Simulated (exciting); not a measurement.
Na

Input

```
<input>
  <title>Na</title>
  <structure speciespath="./" tshift="false">
    <crystal scale="1">
      <basevect>-4.045903632824 4.045903632824 4.045903632824</basevect>
      <basevect>4.045903632824 -4.045903632824 4.045903632824</basevect>
      <basevect>4.045903632824 4.045903632824 -4.045903632824</basevect>
    </crystal>
    <species speciesfile="Na.xml" rmt="2">
      <atom coord="0.000000000000 0.000000000000 0.000000000000" bfcmt="0 0 -8"/>
    </species>
  </structure>
  <groundstate do="fromscratch" ngridk="9 9 9" rgkmax="6.5" gmaxvr="14" lmaxapw="10" lmaxmat="10" lmaxvr="8" stype="Fermi Dirac" swidth="0.00183747" nempty="16" ValenceRelativity="iora*" epsengy="1e-05" epspot="1e-05" maxscl="90" outputlevel="normal">
    <libxc exchange="XC_GGA_X_RPBE" correlation="XC_GGA_C_PBE"/>
    <spin reducebf="0.5"/>
  </groundstate>
  <properties>
    <chargedensityplot>
      <plot3d>
        <box grid="19 19 19">
          <origin coord="0 0 0"/>
          <point coord="1 0 0"/>
          <point coord="0 1 0"/>
          <point coord="0 0 1"/>
        </box>
      </plot3d>
    </chargedensityplot>
    <elfplot>
      <plot3d>
        <box grid="19 19 19">
          <origin coord="0 0 0"/>
          <point coord="1 0 0"/>
          <point coord="0 1 0"/>
          <point coord="0 0 1"/>
        </box>
      </plot3d>
    </elfplot>
    <exccplot>
      <plot3d>
        <box grid="19 19 19">
          <origin coord="0 0 0"/>
          <point coord="1 0 0"/>
          <point coord="0 1 0"/>
          <point coord="0 0 1"/>
        </box>
      </plot3d>
    </exccplot>
    <TSvdW/>
  </properties>
</input>
```

Launched as:

```sh
OMP_NUM_THREADS=1 exciting_smp
```

Below, planes, directions and counts refer to the conventional cell (a = 4.28 Å, b = 4.28 Å, c = 4.28 Å, α = 90.00°, β = 90.00°, γ = 90.00°).

Space group Im-3m; spin-polarised.

Computed with Kohn-Sham DFT of a periodic cell, RPBE with TS, all-electron LAPW+lo, shipped species files (exciting sodium).

**What will maps of the electron density and electron localisation function show?**

Na–Na (3.71 Å): ρ is about 0.03 e/Å³ halfway; the ELF is about 0.45 at the midpoint.

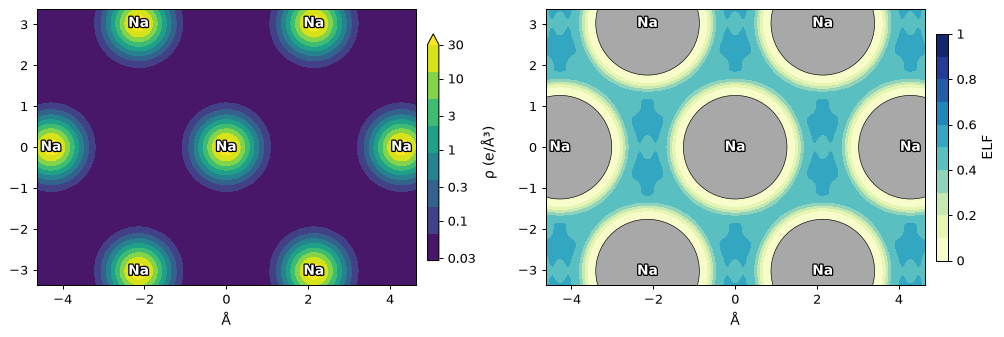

Computed electron density and electron localisation function on the (101) plane of the conventional cell, in this order. Grey discs cover the atomic cores in the ELF map. 

The calculation treats all electrons.

The exciting run behind this took 35 s of wall time on one thread of AMD EPYC 9R45 (Zen 5). The host was shared, so the time is rough.
